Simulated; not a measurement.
## SiO2 (Ima2): G0W0 under other settings

A base run on SiO2 (Ima2), then changed inputs.

Main program and level: unnamed code; G0W0 on LDA, plane waves, PAW; PAW set soft_1.

## 1. The starting structure

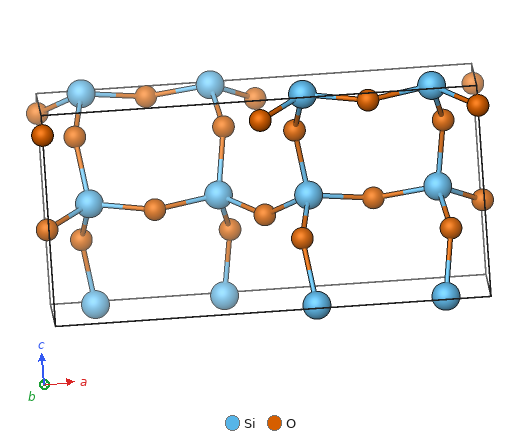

The cell as given, slightly off an axis (silicon blue, oxygen orange). This picture shows the conventional cell, with its axes. Bonds to atoms that aren't drawn are left out. Some periodic images of atoms are drawn too.

Structure file:

```cif
data_structure
_symmetry_space_group_name_H-M 'Ima2'
_symmetry_Int_Tables_number 46
_cell_length_a 10.2170
_cell_length_b 7.9579
_cell_length_c 4.9565
_cell_angle_alpha 90.000
_cell_angle_beta 90.000
_cell_angle_gamma 90.000
_cell_volume 402.99
loop_
_atom_site_label
_atom_site_type_symbol
_atom_site_symmetry_multiplicity
_atom_site_Wyckoff_symbol
_atom_site_fract_x
_atom_site_fract_y
_atom_site_fract_z
_atom_site_occupancy
Si1 Si 8 c 0.89817 0.35660 0.50000 1
O1 O 8 c 0.92067 0.19059 0.31523 1
O2 O 4 b 0.75000 0.42453 0.45843 1
O3 O 4 a 0.00000 0.50000 0.40569 1
```

The cell and positions come from the Crystallography Open Database and are kept as given unless a step says otherwise.

## 2. The base run: 4×4×4 mesh, 471 empty bands, screening to 102 eV, plasmon pole, PAW set soft_1 files

Now the one-shot GW correction: screening in the RPA, then the self-energy of the levels asked for. This step takes PAW set soft_1 files.

File input.yaml:

```yaml
crystal:
  lattice:
    - [-5.1085, 3.97895, 2.47825]
    - [5.1085, -3.97895, 2.47825]
    - [5.1085, 3.97895, -2.47825]
  atoms:
    - { symbol: Si, position: [0.8566, 0.60183, 0.45843] }
    - { symbol: Si, position: [0.1434, 0.39817, 0.54157] }
    - { symbol: Si, position: [0.8566, 0.89817, 0.75477] }
    - { symbol: Si, position: [0.1434, 0.10183, 0.24523] }
    - { symbol: O, position: [0.87536, 0.7641, 0.26992] }
    - { symbol: O, position: [0.49418, 0.60544, 0.73008] }
    - { symbol: O, position: [0.87536, 0.10544, 0.61126] }
    - { symbol: O, position: [0.49418, 0.2641, 0.38874] }
    - { symbol: O, position: [0.9661, 0.79157, 0.67453] }
    - { symbol: O, position: [0.11704, 0.29157, 0.32547] }
    - { symbol: O, position: [0.09431, 0.59431, 0.5] }
    - { symbol: O, position: [0.09431, 0.09431, 0.0] }
kpoints:
  mp_grid: { grid: [4, 4, 4] }
hamiltonian:
  xc: lda
  pseudopotentials: { kind: paw, paw: { folder: soft_1 }, xc_functional: pbe }
scf:
  occupations: { method: fixed }
gw:
  n_empty_bands: 471
  ecut_chi: 102
  qp_bands: [v4, c4]
  qp_kpoints: band_edges
  screening: { model: godby_needs }
```

Command:

```bash
dft run input.yaml --threads 3 --pin off --max-ram 92160MiB --backend cuda --events-out ev --progress --plain --runs-dir out --devices 1 --max-vram 13GiB
```

Numbers of over 12 decimals in the logs are rounded to 6 here.

The program printed:

```text
GPUs: using 1 of 1 available (devices: 1).
Engine: dft, x86_64-unknown-linux-gnu
Pseudopotentials: kind: paw
Pseudopotential: Si, paw, valence charge 4, recommended cutoff 420 eV (normal), soft_1/Si.paw
Pseudopotential: O, paw, valence charge 6, recommended cutoff 420 eV (normal), soft_1/O.paw
Functional definition: SPW92
  exchange = slater_x
  correlation = pw_c
device memory: the entry about to start is reckoned to put 3.7 GiB on a device that reports 37.8 GiB free (of which the cap on the GPU budget leaves the run 13.0 GiB)
GPU FFT provider: cuFFT
GPU libraries: cuBLAS 13.8.2, cuFFT 12.4.0, cuSOLVER 12.3.4
Crystal: 12 atoms, lattice volume = 201.496 Å³
Basis set: ecut = 420 eV, 3965 PW (Γ)
Bands: 44, of which v1, the nominal top of the filled ones, is band 32 counted from 1 (31 counted from 0)
Symmetry: 4 space group operations
Space group: Ima2 (ITA 46), of the structure as read, at distance tolerance 5.9e-5 Å
k-points: 18 of 64 (time reversal used)
Non-local potential: Si, projectors of the file, l = 0: 2, l = 1: 2, l = 2: 1
Non-local potential: O, projectors of the file, l = 0: 2, l = 1: 2, l = 2: 1
PAW form: soft (Blöchl's): semilocal exchange-correlation on the pseudo side does not see the compensation charge
PAW frozen core: Si, regenerated for the run's functional, and the local potential with it (the file was generated under x = pbe(κ = 0.804, μ = 0.219515), c = pbe(β = 0.066725))
PAW frozen core: O, regenerated for the run's functional, and the local potential with it (the file was generated under x = pbe(κ = 0.804, μ = 0.219515), c = pbe(β = 0.066725))
PAW one-centre angular grid: Si, 110 points (default); XC on 64 Gauss nodes
PAW one-centre angular grid: O, 110 points (default); XC on 64 Gauss nodes
Initial density: superposition of atomic densities (chi_scale 0.1, normalization cell, long waves kept (reshape's long-wave potential 0.04 eV rms))
Initial wavefunctions: pseudopotential atomic-orbital guess
GPU buffer pool allocated for 110592 grid points (all kernels)
GPU transforms: local potential and band sums: pruned to the plane-wave sphere, on 48×48×48
Functional: x = slater, c = lda
SCF iter   1: F=—  HF=-6896.831460 eV  |F-HF|=—  |Δ(HF+E_count)|=         —  Δρ=1.08e-1  dr2=2.11e1  ethr=3.10e-3  ⟨swp⟩=4.9  Hψ=3246  notcnv=0  defer=148
preconditioner: auto → Resta (q_TF=auto, 2.254 Å⁻¹)  ε∞=2.4  [insulator: Δε(μ)=7.283 eV  Ē_g=17.664 eV  n_scr=44 (ndim 8)  ℏωp=20.9 eV  f_vac=0.247  ε∞_Penn≈2.4]
SCF iter   2: F=—  HF=-6890.914782 eV  |F-HF|=—  |Δ(HF+E_count)|=    5.92e0  Δρ=3.93e-2  dr2=1.25e0  ethr=3.10e-3  ⟨swp⟩=3.9  Hψ=2175  notcnv=0  defer=152
SCF iter   3: F=—  HF=-6890.623517 eV  |F-HF|=—  |Δ(HF+E_count)|=   2.91e-1  Δρ=1.73e-2  dr2=3.70e-1  ethr=1.95e-3  ⟨swp⟩=3.0  Hψ=1188  notcnv=0  defer=172
[...]
NSCF: frozen V_eff on 1 k-points
SCF converged after 10 iterations
Free energy (F): -6890.542976 eV
Harris-Foulkes:  -6890.542976 eV  (|F-HF|=8.23e-9)
Internal energy: -6890.542976 eV  (E = F + TS)
E sigma→0 (E₀):  -6890.542976 eV
Fermi energy:    -0.399585 eV
--- Per-component energies (eV) ---
  E_band       = -459.170943
  E_kinetic    = 1543.949096
  E_local      = -5680.254351  (includes V_loc(G=0)·N_el)
  E_nonlocal   = 527.863614
  E_hartree    = 2222.404762
  E_xc         = -789.611689
  E_vxc        = -919.862545  (∫ρ·V_xc dr)
  E_paw        = -3163.713032  (= ΣΔE_a)
  E_vpaw       = -375.684095  (= ΣTr[D̂ρ^β])
  E_aug_tail   = 0.006818  (compensation charges beyond the density's cutoff)
  E_ewald      = -1552.300889
  E_core_change = 1.112695  (= ΣΔE_core)
  E_smearing   = -0.000000  (= −TS)
  E_closure    = -0.000000  (closes the sum)
  Σ components = -6890.542976   (vs F -6890.542976, Δ=0.00e0)
--- Band table (eV; the first three rows and the last of 18) ---
  k-point 0: bands = [... 28 lower, -1.2637, -1.1095, -0.8448, -0.6832, 5.2285, 8.6747, 8.6933, 8.7502, ... 8 higher]
  k-point 1: bands = [... 28 lower, -1.2822, -1.0408, -0.8134, -0.6249, 5.5983, 7.8210, 8.6565, 8.7221, ... 8 higher]
  k-point 2: bands = [... 28 lower, -1.1184, -1.1121, -0.7222, -0.5875, 6.2869, 6.9121, 8.5869, 8.6902, ... 8 higher]
  k-point 17: bands = [... 28 lower, -1.3955, -0.9810, -0.5105, -0.4875, 7.0862, 7.1689, 7.8616, 8.0395, ... 8 higher]
--- G₀W₀: ω_p = 20.9273 eV, 64 q-points, 471 empty bands' worth ---
  eigenvalues of the whole cell's RPA ε∞ on this k-mesh (on a slab, of 1 + 4πα/V) = 1.9764, 2.0360, 2.0744; static W/v taken at q = 0 is 0.491199
  GN-PPA: 4239174/14246875 pairs with Re ω̃² < 0 across q-mesh
  bands read: the sum over 503 bands ends inside a degenerate multiplet in 2 slots, whose members it reads at an even weight; the widest, k=7: bands 503 to 504 (counted from 1) at 1/2 each
  gw.qp_kpoints: band_edges: 18 of 18 stored k-points solved, in 1 pass; an edge of the gap read off the rows below is read off those points alone
    ik  band        ε_KS         Σx   Σc(E_QP)       V_xc       Z   E_QP_lin       E_QP  E_QP is
     0    29     -1.2637   -26.0569     4.2606   -20.0979  0.8106    -2.9804    -2.9620  root
     0    30     -1.1095   -26.0577     4.1848   -20.2117  0.8121    -2.7879    -2.7706  root
     0    31     -0.8448   -26.5283     4.2008   -20.7179  0.8121    -2.4699    -2.4543  root
     0    32     -0.6832   -26.2659     4.1818   -20.4691  0.8119    -2.3142    -2.2981  root
     0    33      5.2285    -6.2643    -2.9443   -10.7038  0.8814     6.7324     6.7237  root
     0    34      8.6747    -5.4006    -3.3136   -10.5791  0.8693    10.5553    10.5396  root
     0    35      8.6933    -5.8934    -3.1937   -10.8336  0.8806    10.4529    10.4397  root
     0    36      8.7502    -8.7380    -3.7439   -14.7399  0.8565    11.0324    11.0080  root
[...]
17    33      7.0862    -7.9279    -3.2990   -13.1166  0.8668     8.9916     8.9759  root
    17    34      7.1689    -7.0701    -3.0873   -11.9223  0.8703     8.9472     8.9338  root
    17    35      7.8616    -4.7100    -2.5935    -8.6928  0.8875     9.2587     9.2510  root
    17    36      8.0395    -7.7468    -3.2751   -12.9888  0.8644    10.0241    10.0064  root
```

Elapsed: 2.4 min, on 1 × NVIDIA H100 80GB HBM3 (shared by 6 runs) with 3 threads of AMD EPYC 7R13 (Zen 3), shared host; peak memory 4.1 GiB; 5.4 min of CPU time.

Reading the cycles: dr2 is the Hartree energy of the density residual (eV), the measure of convergence; HF is the Harris–Foulkes estimate of the energy, which meets the free energy F at convergence.

Numbers from this step:

* bands summed: 503
* plasmon-pole fit frequency: 20.93 eV
* RPA ε∞ on this mesh (eigenvalues): 1.976, 2.036, 2.074
* plane waves in the screening matrix: 483
* q-points in the mesh: 64
* G0W0 gap on the mesh: 8.687 eV
* k of the valence top: 0, -0.5, -0.5
* k of the conduction bottom: 0, 0, 0
* starting gap on the mesh: 5.628 eV
* Z at the valence top: 0.8120
* Z at the conduction bottom: 0.8814
* least direct G0W0 gap on the computed points: 9.022 eV

The gap on the mesh goes from 5.63 eV to 8.69 eV, a correction of +3.06 eV. Between the two edge states, bare exchange in place of the xc potential would open the gap by 10.20 eV, and correlation takes back 7.14 eV.

## 3. Variant: plasmon pole at a typed frequency

input.yaml, as its differences from that of step 2:

```diff
@@ -26,4 +26,4 @@
 gw:
-  n_empty_bands: 471
-  ecut_chi: 102
+  n_empty_bands: 457
+  ecut_chi: 100
   qp_bands: [v4, c4]
@@ -31 +31,2 @@
   screening: { model: godby_needs }
+  plasmon_pole_fit_frequency: 25
```

The program printed:

```text
GPUs: using 1 of 1 available (devices: 1).
[...]
GPU FFT provider: cuFFT
GPU libraries: cuBLAS 13.8.2, cuFFT 12.4.0, cuSOLVER 12.3.4
Crystal: 12 atoms, lattice volume = 201.496 Å³
Basis set: ecut = 420 eV, 3965 PW (Γ)
Bands: 44, of which v1, the nominal top of the filled ones, is band 32 counted from 1 (31 counted from 0)
[... 1 set-up line as in the run before ...]
[...]
k-points: 18 of 64 (time reversal used)
[...]
GPU buffer pool allocated for 110592 grid points (all kernels)
[...]
SCF iter   1: F=—  HF=-6896.831460 eV  |F-HF|=—  |Δ(HF+E_count)|=         —  Δρ=1.08e-1  dr2=2.11e1  ethr=3.10e-3  ⟨swp⟩=4.9  Hψ=3246  notcnv=0  defer=148
[...]
SCF iter  10: F=-6890.542976 eV  HF=-6890.542976 eV  |F-HF|=8.23e-9  |Δ(HF+E_count)|=   1.98e-8  Δρ=3.17e-6  dr2=1.64e-8  ethr=1.56e-10  ⟨swp⟩=4.1  Hψ=2402  notcnv=0
SCF 1 converged in 10 iterations: F = -6890.542976 eV  dr2 = 1.64e-8
[...]
NSCF: frozen V_eff on 18 k-points
[...]
G₀W₀ screening: q 1/18
[... further progress lines ...]
[...]
SCF converged after 10 iterations
Free energy (F): -6890.542976 eV
[...]
Internal energy: -6890.542976 eV  (E = F + TS)
E sigma→0 (E₀):  -6890.542976 eV
Fermi energy:    -0.399585 eV
[...]
--- Band table (eV; the first three rows and the last of 18) ---
  k-point 0: bands = [... 28 lower, -1.2637, -1.1095, -0.8448, -0.6832, 5.2285, 8.6747, 8.6933, 8.7502, ... 8 higher]
  k-point 1: bands = [... 28 lower, -1.2822, -1.0408, -0.8134, -0.6249, 5.5983, 7.8210, 8.6565, 8.7221, ... 8 higher]
  k-point 2: bands = [... 28 lower, -1.1184, -1.1121, -0.7222, -0.5875, 6.2869, 6.9121, 8.5869, 8.6902, ... 8 higher]
  k-point 17: bands = [... 28 lower, -1.3955, -0.9810, -0.5105, -0.4875, 7.0862, 7.1689, 7.8616, 8.0395, ... 8 higher]
--- G₀W₀: ω_p = 25.0000 eV, 64 q-points, 457 empty bands' worth ---
[...]
GN-PPA: 3772582/13445625 pairs with Re ω̃² < 0 across q-mesh
[...]
0    29     -1.2637   -26.0569     4.2455   -20.0979  0.8143    -2.9948    -2.9772  root
     0    30     -1.1095   -26.0577     4.1723   -20.2117  0.8157    -2.7997    -2.7830  root
     0    31     -0.8448   -26.5283     4.1892   -20.7179  0.8158    -2.4810    -2.4660  root
     0    32     -0.6832   -26.2659     4.1706   -20.4691  0.8154    -2.3249    -2.3093  root
     0    33      5.2285    -6.2643    -2.9489   -10.7038  0.8836     6.7273     6.7190  root
     0    34      8.6747    -5.4006    -3.3139   -10.5791  0.8718    10.5543    10.5393  root
     0    35      8.6933    -5.8934    -3.1933   -10.8336  0.8825    10.4519    10.4401  root
     0    36      8.7502    -8.7380    -3.7384   -14.7399  0.8596    11.0376    11.0136  root
[...]
17    33      7.0862    -7.9279    -3.2984   -13.1166  0.8695     8.9914     8.9765  root
    17    34      7.1689    -7.0701    -3.0869   -11.9223  0.8727     8.9469     8.9342  root
    17    35      7.8616    -4.7100    -2.5927    -8.6928  0.8899     9.2590     9.2517  root
    17    36      8.0395    -7.7468    -3.2725   -12.9888  0.8670    10.0257    10.0090  root
```

Elapsed: 2 min, on 1 × NVIDIA H100 80GB HBM3 (shared by 6 runs) with 3 threads; peak memory 3.9 GiB; 4.5 min of CPU time.

The G0W0 gap on the mesh is 8.692 eV.

Against the base:

| setting | base | variant |
| --- | --- | --- |
| empty bands | 471 | 457 |
| screening cutoff (eV) | 102 | 100 |
| plasmon pole fit frequency | - | 25 |

| quantity | variant | base |
| --- | --- | --- |
| starting gap on the mesh | 5.628 | 5.628 |
| G0W0 gap on the mesh | 8.692 | 8.687 |
| least direct G0W0 gap on the computed points | 9.028 | 9.022 |
| Z at the valence top | 0.815 | 0.812 |
| Z at the conduction bottom | 0.884 | 0.881 |

## 4. Results

| Item | Value |
| --- | --- |
| base | 8.69 eV, 2.4 min |
| plasmon pole at a typed frequency | 8.69 eV, 2 min |

Plasmon pole at a typed frequency: the gap moves by +0.01 eV. The variant differs from the base in empty bands, screening cutoff and plasmon pole fit frequency together, so the change can't be laid to one of them. All runs here use a coarse mesh and modest cutoffs; they test settings and are not final values.

[Paths, hosts, dates, memory and timing lines, banners, echoed tables and standing remarks are left out of the program output.]

[Logs are printed without paths, hosts, clocks, repeated set-up lines and the standing remarks that a program may print on its own settings, such as how far it seeks lower states.]

[Runs of the session that timed out or met a known fault of the program may be left out.]

[Cells called generated may have been cut or substituted from an entry of the Crystallography Open Database or the Materials Project.]

[Hosts, paths, dates, database ids (printed as entryN), source tags and the programs' standing remarks are cut or masked in the printed files.]
